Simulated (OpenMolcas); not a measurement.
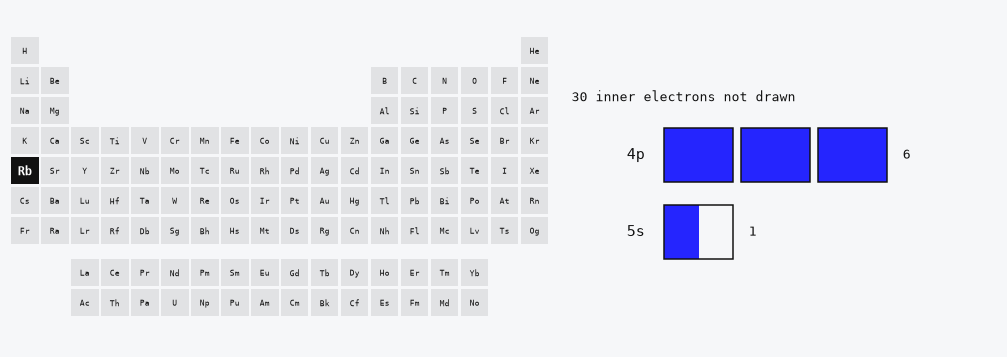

*Left, the place of rubidium in the periodic table; right, the outer shells of the leading configuration of the lowest level: a box for each of the 2l + 1 orbitals, shaded by the share of the shell that is filled, with the electron count at the right.*

**Run report: Rb, multiconfigurational calculation**

System: Rb.
Method: state-averaged SS-CASPT2, IPEA shift 0.3, sigma2 shift 0.4 hartree, closed shells 4s 4p correlated, active space 1 electron in the shells 4d 5s 5p, basis ANO-R2, X2C scalar Hamiltonian, spin-orbit coupling by RASSI with atomic mean-field integrals (OpenMolcas).

## Results in brief

| quantity | value |
| --- | --- |
| outcome | converged |
| lowest level | 5s ²S₁/₂ |
| first excited level | 5p ²P°₁/₂, 21,513 cm⁻¹ (measured: 12,579) |
| energy of the lowest spin-free term | −2979.32812 hartree |
| energy of the lowest spin-orbit level | −2979.32812 hartree |
| CASPT2 correlation energy | −0.1802 hartree |
| largest spread among components of a term | 0.0 cm⁻¹ |
| lowest reference weight | 0.947 |
| hardware | 1 CPU thread, shared host |
| wall time | 1 s |

## Remarks

Against measured levels the run misses widely: 5p1 2P* J = 3/2 comes out at 21,977 cm⁻¹ where 12,817 cm⁻¹ is measured. The run is of multi-state type; this report uses its single-state energies. Caveats: spin-free states above about 57,000 cm⁻¹ are left out of the spin-orbit step.

## Input file
```
&GATEWAY
Coord
1

Rb 0.0 0.0 0.0
Basis=ANO-R2
Group=XYZ
NoMove
AngMom=0.0 0.0 0.0
AMFI
&SEWARD
&RASSCF
FileOrb=start.orb
Symmetry=1
Spin=2
nActEl=1 0 0
Inactive=9 9
Ras2=6 3
CIRoot=1 1 1
SDav=6
CIMx=300
Iter=120 100
PrWF=0.3
OrbListing=Nothing
MaxOrb=0
Atom
>>> COPY $Project.JobIph JOB001
&RASSCF
FileOrb=start.orb
Symmetry=2
Spin=2
nActEl=1 0 0
Inactive=9 9
Ras2=6 3
CIRoot=3 3 1
SDav=3
CIMx=300
Iter=120 100
PrWF=0.3
OrbListing=Nothing
MaxOrb=0
Atom
>>> COPY $Project.JobIph JOB002
&RASSI
NrOfJobIphs=2 1 3
1
1 2 3
IphNames
JOB001
JOB002
EJob
SpinOrbit
DIPRint=1.0
SOCoupling=1000.0
Subsets=2
MEES
Property=10
'ANGMOM' 1 'ANGMOM' 2 'ANGMOM' 3 'MLTPL  1' 1 'MLTPL  1' 2 'MLTPL  1' 3
'AMFI' 1 'AMFI' 2 'AMFI' 3 'MLTPL  2' 6
SOProperty=3
'ANGMOM' 1 'ANGMOM' 2 'ANGMOM' 3
>>> COPY JOB001 $Project.JobIph
&CASPT2
Multistate=1 1
Frozen=8 6
IPEA=0.3
Sig2=0.4
MaxIter=60
WThr=0.0 0.3 0.05
PrWF=0.5
NoMix
>>> COPY JOB002 $Project.JobIph
&CASPT2
Multistate=3 1 2 3
Frozen=8 6
IPEA=0.3
Sig2=0.4
MaxIter=60
WThr=0.0 0.3 0.05
PrWF=0.5
NoMix
```

The file start.orb holds starting orbitals from an earlier step. A driver script formed the levels outside the program, from RASSI's spin-orbit matrix and the CASPT2 energies (for multi-state variants, the effective Hamiltonian), averaged over the components of each term or state. The log and the time are those of the CASPT2 step.

Command:
```bash
OMP_NUM_THREADS=1 MOLCAS_MEM=2252 MOLCAS_PROJECT=a pymolcas a.inp > a.log  # once for each step of the input, in one work folder
```

## The program's output (extracts)
```
--- CASPT2 ---
Orbital specifications:
      -----------------------

      Symmetry species                           1   2
                                                ag  au
      Frozen orbitals                            8   6
      Inactive orbitals                          1   3
      Active orbitals                            6   3
      Secondary orbitals                         6  10
      Deleted orbitals                           0   0
      Number of basis functions                 21  22
Type of calculation                        SS-CASPT2
      Fock operator                              state-specific
      IPEA shift                                 0.30
      Real shift                                 0.00
      Imaginary shift                            0.00
      Sigma^2 regularizer                        0.40
      The input orbitals will be transformed to quasi-canonical
Reference energy:       -2979.1478867694
      E2 (Non-variational):      -0.1802363476
      Shift correction:          -0.0000000721
      E2 (Variational):          -0.1802364197
      Total energy:           -2979.3281231891
      Residual norm:              0.0000005569
      Reference weight:           0.94712
      Contributions to the CASPT2 correlation energy
      Active & Virtual Only:         -0.0000000000
      One Inactive Excited:          -0.0102002825
      Two Inactive Excited:          -0.1700360650
::    CASPT2 Root  1     Total energy:  -2979.32812319
--- CASPT2 ---
Orbital specifications:
      -----------------------

      Symmetry species                           1   2
                                                ag  au
      Frozen orbitals                            8   6
      Inactive orbitals                          1   3
      Active orbitals                            6   3
      Secondary orbitals                         6  10
      Deleted orbitals                           0   0
      Number of basis functions                 21  22
Type of calculation                        MS-CASPT2
      Fock operator                              state-specific
      IPEA shift                                 0.30
      Real shift                                 0.00
      Imaginary shift                            0.00
      Sigma^2 regularizer                        0.40
      The input orbitals will be transformed to quasi-canonical
Reference energy:       -2979.0518611374
      E2 (Non-variational):      -0.1768325330
      Shift correction:          -0.0000002728
      E2 (Variational):          -0.1768328058
      Total energy:           -2979.2286939432
      Residual norm:              0.0000004591
      Reference weight:           0.94913
      Contributions to the CASPT2 correlation energy
      Active & Virtual Only:         -0.0000000000
      One Inactive Excited:          -0.0076841280
      Two Inactive Excited:          -0.1691484050
Reference energy:       -2979.0518611374
      E2 (Non-variational):      -0.1768325330
      Shift correction:          -0.0000002728
      E2 (Variational):          -0.1768328058
      Total energy:           -2979.2286939432
      Residual norm:              0.0000004591
      Reference weight:           0.94913
      Contributions to the CASPT2 correlation energy
      Active & Virtual Only:         -0.0000000000
      One Inactive Excited:          -0.0076841280
      Two Inactive Excited:          -0.1691484050
::    CASPT2 Root  1     Total energy:  -2979.22869394
::    CASPT2 Root  2     Total energy:  -2979.22869394
::    CASPT2 Root  3     Total energy:  -2979.22869394
::    MS-CASPT2 Root  1     Total energy:  -2979.22869394
::    MS-CASPT2 Root  2     Total energy:  -2979.22869394
::    MS-CASPT2 Root  3     Total energy:  -2979.22869394
```

## Spin-orbit levels, grouped by J and assigned

| Configuration | Level | E (cm⁻¹) | LS purity (%) | Landé g |
| --- | --- | --- | --- | --- |
| 5s | ²S₁/₂ | 0 | 100 | 2.002 |
| 5p | ²P°₁/₂ | 21,510 | 100 | 0.666 |
| 5p | ²P°₃/₂ | 21,980 | 100 | 1.334 |

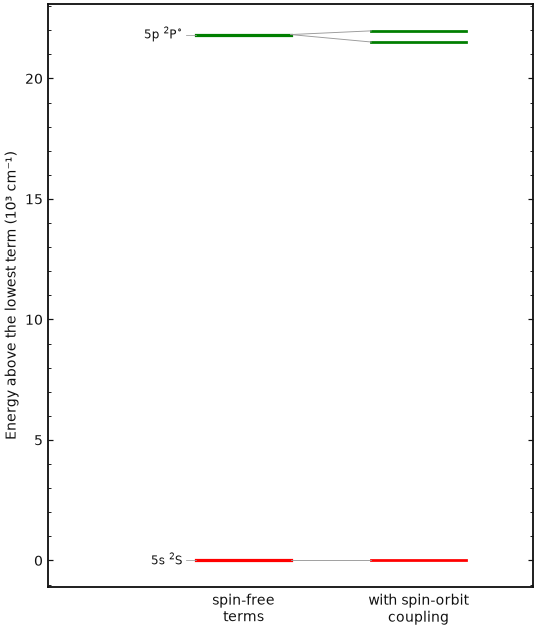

*Terms of the Rb atom without and with spin-orbit coupling; the J values are left off.*

5s ²S (at 0) gives the one level J = 1/2; 5p ²P° (at 21,800 cm⁻¹) splits over 464 cm⁻¹ into J = 1/2, 3/2 from the bottom up (normal). The ground level lies 0 below the lowest term.
